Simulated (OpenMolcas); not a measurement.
# A workflow on BNH3OF (SMILES NB(O)F), part 3 of 3

OpenMolcas 26.06. The steps go on from the part before.

### 6 An energy scan at MC-PDFT[tPBE](2,2)/ANO-RCC-VDZP (DKH2, RICD fitting) (run 5)

step5.inp

```
* BFH3NO MC-PDFT
>>> EXPORT MOLCAS_PRINT=2
>>> COPY $CurrDir/step2.RasOrb $Project.RasOrb
>>> ForEach K in (1, 2, 3, 4, 5, 6, 7, 8, 9)

&GATEWAY
 Coord = $CurrDir/point$K.xyz
 Basis = ANO-RCC-VDZP
 Group = NoSym
 RICD

&SEWARD

&RASSCF
 FileOrb = $Project.RasOrb
 Spin = 1
 Nactel = 2 0 0
 Inactive = 15
 Ras2 = 2
 OrbListing = Nothing

&MCPDFT
 KSDFT = T:PBE
>>> EndDo
```

Command:

```sh
$ export MOLCAS_MEM=1860
$ pymolcas step5.inp > step5.log
```

The log of the run:

```text
--- Start Module: gateway ---

                                              &GATEWAY

                       available to each process: 1.9 GB of memory, 1 thread

++    Symmetry information:
      ---------------------

                    Character Table for C1

                             E
                    a        1  x, y, xy, Rz, z, xz, Ry, yz, Rx, I
--

++    Basis set information:
      ----------------------

      Basis set label: N.ANO-RCC...3S2P1D.

      Electronic valence basis set:
      ------------------
      Associated Effective Charge   7.000000 au
      Associated Actual Charge      7.000000 au
      Nuclear Model: Point charge

      Shell  nPrim  nBasis  Cartesian Spherical Contaminant
         s      14       3        X
         p       9       2        X
         d       4       1                 X

      Basis set label: B.ANO-RCC...3S2P1D.

      Electronic valence basis set:
      ------------------
      Associated Effective Charge   5.000000 au
      Associated Actual Charge      5.000000 au
      Nuclear Model: Point charge

      Shell  nPrim  nBasis  Cartesian Spherical Contaminant
         s      14       3        X
         p       9       2        X
         d       5       1                 X

      Basis set label: O.ANO-RCC...3S2P1D.

      Electronic valence basis set:
      ------------------
      Associated Effective Charge   8.000000 au
      Associated Actual Charge      8.000000 au
      Nuclear Model: Point charge

      Shell  nPrim  nBasis  Cartesian Spherical Contaminant
         s      14       3        X
         p       9       2        X
         d       4       1                 X

      Basis set label: F.ANO-RCC...3S2P1D.

      Electronic valence basis set:
      ------------------
      Associated Effective Charge   9.000000 au
      Associated Actual Charge      9.000000 au
      Nuclear Model: Point charge

      Shell  nPrim  nBasis  Cartesian Spherical Contaminant
         s      14       3        X
         p       9       2        X
         d       4       1                 X

      Basis set label: H.ANO-RCC...2S1P.

      Electronic valence basis set:
      ------------------
      Associated Effective Charge   1.000000 au
      Associated Actual Charge      1.000000 au
      Nuclear Model: Point charge

      Shell  nPrim  nBasis  Cartesian Spherical Contaminant
         s       8       2        X
         p       4       1        X
--

++    Molecular structure info:
      -------------------------

                    ************************************************
                    **** Cartesian Coordinates / bohr, angstrom ****
                    ************************************************

     Center  Label                x              y              z                     x              y              z
        1      N1              -1.153398       1.485517      -0.159973             -0.610352       0.786102      -0.084654
        2      B2              -0.074176      -0.893837      -0.645066             -0.039252      -0.472998      -0.341354
        3      O3               1.942162      -1.911643       0.594217              1.027748      -1.011598       0.314446
        4      F4              -1.083478      -2.315856      -2.473376             -0.573352      -1.225498      -1.308854
        5      H5              -2.495194       2.044117      -1.057680             -1.320400       1.081700      -0.559700
        6      H6              -0.545473       2.696643       1.163969             -0.288652       1.427002       0.615946
        7      H7               2.634558      -0.862656       1.895671              1.394148      -0.456498       1.003146

                    ***************************************
                    *    InterNuclear Distances / bohr    *
                    ***************************************

               1 N1            2 B2            3 O3            4 F4            5 H5            6 H6
    1 N1       0.000000
    2 B2       2.657322        0.000000
    3 O3       4.657467        2.576309        0.000000
    4 F4       4.450523        2.526568        4.327587        0.000000
    5 H5       1.708311        3.829250        6.169841        4.796509        0.000000
    6 H6       1.894524        4.047996        5.267756        6.216500        3.027033        0.000000
    7 H7       4.907973        3.713967        1.809301        5.918121        6.594389        4.828726

               7 H7
    7 H7       0.000000

                    *******************************************
                    *    InterNuclear Distances / angstrom    *
                    *******************************************

               1 N1            2 B2            3 O3            4 F4            5 H5            6 H6
    1 N1       0.000000
    2 B2       1.406194        0.000000
    3 O3       2.464625        1.363324        0.000000
    4 F4       2.355116        1.337002        2.290061        0.000000
    5 H5       0.903999        2.026352        3.264939        2.538203        0.000000
    6 H6       1.002539        2.142107        2.787576        3.289630        1.601837        0.000000
    7 H7       2.597188        1.965347        0.957441        3.131735        3.489600        2.555252

               7 H7
    7 H7       0.000000

[... 169 lines left out ...]
      Convergence after 11 iterations
[... 12 lines left out ...]
      conf/sym  11     Coeff  Weight
[... 14 lines left out ...]
      RASSCF energy for state  1                   -255.63170424
[... 42 lines left out ...]
      Dipole Moment (debye):
[... 104 lines left out ...]
      Wave function energy weight                0.00
[... 294 lines left out ...]
      Nuclear repulsion energy =  114.65874480
[... 89 lines left out ...]
      printout of CI-coefficients larger than  0.05 for root  1
[... 9 lines left out ...]
      *                                                    Final results                                                     *
[... 19 lines left out ...]
::    RASSCF root number  1 Total energy:   -255.64355893
[... 78 lines left out ...]
      Spin density orbitals for root   1 are written to the SPDORB.1 file
[... 117 lines left out ...]
      Total MCPDFT energy for state   1                                  -256.61147140
[... 311 lines left out ...]
      Convergence after 11 iterations
[... 12 lines left out ...]
      conf/sym  11     Coeff  Weight
[... 14 lines left out ...]
      RASSCF energy for state  1                   -255.63736014
[... 42 lines left out ...]
      Dipole Moment (debye):
[... 104 lines left out ...]
      Wave function energy weight                0.00
[... 294 lines left out ...]
      Nuclear repulsion energy =  113.60322268
[... 89 lines left out ...]
      printout of CI-coefficients larger than  0.05 for root  1
[... 9 lines left out ...]
      *                                                    Final results                                                     *
[... 19 lines left out ...]
::    RASSCF root number  1 Total energy:   -255.61220657
[... 78 lines left out ...]
      Spin density orbitals for root   1 are written to the SPDORB.1 file
[... 117 lines left out ...]
      Total MCPDFT energy for state   1                                  -256.57995953
[... 311 lines left out ...]
      Convergence after 10 iterations
[... 12 lines left out ...]
      conf/sym  11     Coeff  Weight
[... 14 lines left out ...]
      RASSCF energy for state  1                   -255.57040381
[... 42 lines left out ...]
      Dipole Moment (debye):
[... 104 lines left out ...]
      Wave function energy weight                0.00
[... 290 lines left out ...]
      Nuclear repulsion energy =  112.31893090
[... 89 lines left out ...]
      printout of CI-coefficients larger than  0.05 for root  1
[... 9 lines left out ...]
      *                                                    Final results                                                     *
[... 19 lines left out ...]
::    RASSCF root number  1 Total energy:   -255.52343147
[... 78 lines left out ...]
      Spin density orbitals for root   1 are written to the SPDORB.1 file
[... 117 lines left out ...]
      Total MCPDFT energy for state   1                                  -256.48557436
[... 307 lines left out ...]
      Convergence after 13 iterations
[... 12 lines left out ...]
      conf/sym  11     Coeff  Weight
[... 14 lines left out ...]
      RASSCF energy for state  1                   -255.48449561
[... 42 lines left out ...]
      Dipole Moment (debye):
[... 104 lines left out ...]
      Wave function energy weight                0.00
[... 290 lines left out ...]
      Nuclear repulsion energy =  111.05705756
[... 89 lines left out ...]
      printout of CI-coefficients larger than  0.05 for root  1
[... 9 lines left out ...]
      *                                                    Final results                                                     *
[... 19 lines left out ...]
::    RASSCF root number  1 Total energy:   -255.45912120
[... 78 lines left out ...]
      Spin density orbitals for root   1 are written to the SPDORB.1 file
[... 117 lines left out ...]
      Total MCPDFT energy for state   1                                  -256.40422730
[... 307 lines left out ...]
      Convergence after  9 iterations
[... 12 lines left out ...]
      conf/sym  11     Coeff  Weight
[... 14 lines left out ...]
      RASSCF energy for state  1                   -255.44887390
[... 42 lines left out ...]
      Dipole Moment (debye):
[... 11 lines left out ...]
      LoProp population analysis for root number:  1
      -----------------------------------------------

++    LoProp analysis:
      ----------------

++    Static properties:
      ------------------

      LoProp Charges per center

                   N1       B2       O3       F4       H5       H6       H7
      Nuclear      7.0000   5.0000   8.0000   9.0000   1.0000   1.0000   1.0000
      Electronic  -7.3341  -4.3319  -8.5671  -9.3694  -0.9966  -0.7540  -0.6469

      Total       -0.3341   0.6681  -0.5671  -0.3694   0.0034   0.2460   0.3531
--

      Natural Bond Order analysis for root number:  1

++    Natural Bond Order analysis
      ---------------------------
      Based on LoProp computed density
      -------------------------------------------------------------------------------------
      Atom A       Atom B       Bond Order
      -------------------------------------------------------------------------------------
      NBO located      1.001 non-bonded electrons on atom N1
      NBO located      0.989 non-bonded electrons on atom B2
      NBO located      0.998 non-bonded electrons on atom O3
      NBO located      0.999 non-bonded electrons on atom F4
      The remaining   13.893 electrons are to be considered as diffuse
--

--

      Average orbitals are written to the RASORB file
      Natural orbitals for root   1 are written to the RASORB.1 file
      Spin density orbitals for root   1 are written to the SPDORB.1 file

--- Stop Module: rasscf /rc=_RC_ALL_IS_WELL_ ---
--- Module rasscf spent 2 seconds ---

--- Start Module: mcpdft ---

                                              &MCPDFT

                       available to each process: 1.9 GB of memory, 1 thread

 ###############################################################################
 ###    WARNING: Deprecation warning: KSDF should be replaced                ###
 ###    with FUNC keyword                                                    ###
 ###############################################################################

++    Wave function specifications:
      -----------------------------

      Number of closed shell electrons          30
      Number of electrons in active shells       2
      Max number of holes in RAS1 space          0
      Max nr of electrons in RAS3 space          0
      Number of inactive orbitals               15
      Number of active orbitals                  2
      Number of secondary orbitals              54
      Spin quantum number                      0.0
      State symmetry                             1
      Number of CSFs                             3
      Number of RASSCF root(s) available         1
--

++    Orbital specifications:
      -----------------------

      Symmetry species                           1
                                                 a
      Frozen orbitals                            0
      Inactive orbitals                         15
      Active orbitals                            2
      RAS1 orbitals                              0
      RAS2 orbitals                              2
      RAS3 orbitals                              0
      Secondary orbitals                        54
      Deleted orbitals                           0
      Number of basis functions                 71
--

++    MCPDFT specifications:
      ----------------------

      Cholesky decomposition                     On
      Type of calculation                        MC-PDFT
      On-Top Functional                          T:PBE
      Exchange scaling factor                    1.00
      Correlation scaling factor                 1.00
      Wave function energy weight                0.00
--

      Numerical integration parameters
      --------------------------------
      Radial quadrature type:                         MHL
      Size of radial grid:                            75
      Lebedev angular grid:                           29
      Angular grid pruned with the crowding factor:  3.00E+00
                                 and fading factor:  6.00E+00
      Screening threshold for integral computation:   1.00E-11
      Radial quadrature accuracy:                     1.00E-25
      Maximum batch size:                             128
      AO values are stored on disk

++    DFT functional specifications:
      ------------------------------
      Using Libxc version: 6.2.2
      Please cite the following reference:
      S. Lehtola, C. Steigemann, M. J.T. Oliveira, and M. A.L. Marques.,  SoftwareX 7, 1–5 (2018) doi:10.1016/j.softx.2017.11.002

      * Perdew, Burke & Ernzerhof
        - J. P. Perdew, K. Burke, and M. Ernzerhof.,  Phys. Rev. Lett. 77, 3865 (1996) doi:10.1103/PhysRevLett.77.3865
        - J. P. Perdew, K. Burke, and M. Ernzerhof.,  Phys. Rev. Lett. 78, 1396 (1997) doi:10.1103/PhysRevLett.78.1396
      * Perdew, Burke & Ernzerhof
        - J. P. Perdew, K. Burke, and M. Ernzerhof.,  Phys. Rev. Lett. 77, 3865 (1996) doi:10.1103/PhysRevLett.77.3865
        - J. P. Perdew, K. Burke, and M. Ernzerhof.,  Phys. Rev. Lett. 78, 1396 (1997) doi:10.1103/PhysRevLett.78.1396
--
   File JOBOLD not found -- use JOBIPH.
      The MO-coefficients are taken from the file:
      JOBIPH
 Reference MC-SCF energies taken from JOBIPH

++    MC-PDFT RESULTS, STATE 0001
      ---------------------------

      MCSCF reference energy                                             -255.44887390

      Integrated total density:                                                 32.000
      Integrated alpha density before functional transformation:                16.000
      Integrated  beta density before functional transformation:                16.000
      Integrated alpha density  after functional transformation:                16.965
      Integrated  beta density  after functional transformation:                15.035
      Integrated alpha tau     before functional transformation:                 0.000
      Integrated  beta tau     before functional transformation:                 0.000
      Integrated alpha tau      after functional transformation:                 0.000
      Integrated  beta tau      after functional transformation:                 0.000
      NOTE:
      Densities after transformation are intermediate quantities
      and should not be interpreted as real spin densities

      Exchange energy scaling factor                                          1.000000
      Correlation energy scaling factor                                       1.000000

      Integrated alpha exchange energy                                      -15.388817
      Integrated beta  exchange energy                                      -14.520153
      Integrated  correlation   energy                                       -1.031271

      Nuclear Repulsion energy                                            110.32986424
      CASSCF contribution energy                                         -225.44884218
      On-top energy                                                       -30.94024178

      Total MCPDFT energy for state   1                                  -256.38908397
--

::    MCPDFT root number  1 Total energy:   -256.38908397

--- Stop Module: mcpdft /rc=_RC_ALL_IS_WELL_ ---
--- Module mcpdft spent 1 second ---

>>> END FOREACH

.##################.
.# Happy landing! #.
.##################.

    Timing: Wall=71.72 User=65.65 System=5.91
```

Run time: 73 s. Hardware: 1 thread of Intel Xeon Platinum 8259CL at 2.50GHz (Skylake/Cascade Lake), shared host; peak memory 0.085 GiB.

The scan, from its lowest point:

```csv
H5–N1 (Å),energy (kJ/mol)
0.904,31.6
1.004,0.0
1.104,16.0
1.255,82.7
1.456,196.3
1.707,330.5
2.008,453.2
2.410,544.1
3.012,583.9
```

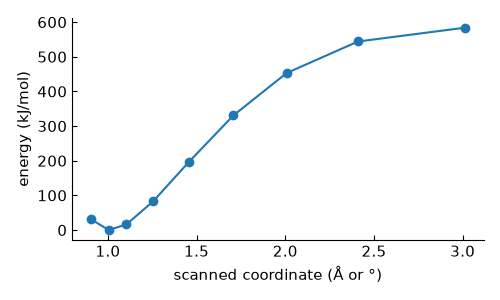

Energy along the scan.

### 7 What came out

What follows sums up all 3 parts.

```
                                                         quantity          value
                               run 1, HF/ANO-RCC-MB: total energy  -255.29787 Eh
                              run 1, HF/ANO-RCC-MB: dipole moment         4.24 D
                                run 1, HF/ANO-RCC-MB: HOMO energy      -13.07 eV
                                run 1, HF/ANO-RCC-MB: LUMO energy        6.14 eV
                              run 1, HF/ANO-RCC-MB: HOMO–LUMO gap       19.21 eV
                    run 2, CASSCF(2,2)/ANO-RCC-VDZP: total energy  -255.64356 Eh
  run 2, CASSCF(2,2)/ANO-RCC-VDZP: dipole moment (CASSCF density)         3.91 D
       run 3, CASPT2(2,2)/ANO-RCC-VDZP: lowest energy of the scan  -256.26953 Eh
    run 4, SC-NEVPT2(2,2)/ANO-RCC-VDZP: lowest energy of the scan  -256.26800 Eh
run 5, MC-PDFT[tPBE](2,2)/ANO-RCC-VDZP: lowest energy of the scan  -256.61147 Eh
```

What this shows: Mulliken charges (run 1, HF/ANO-RCC-MB) run from -0.73 on O3 to +1.00 on B2; they depend strongly on the basis.
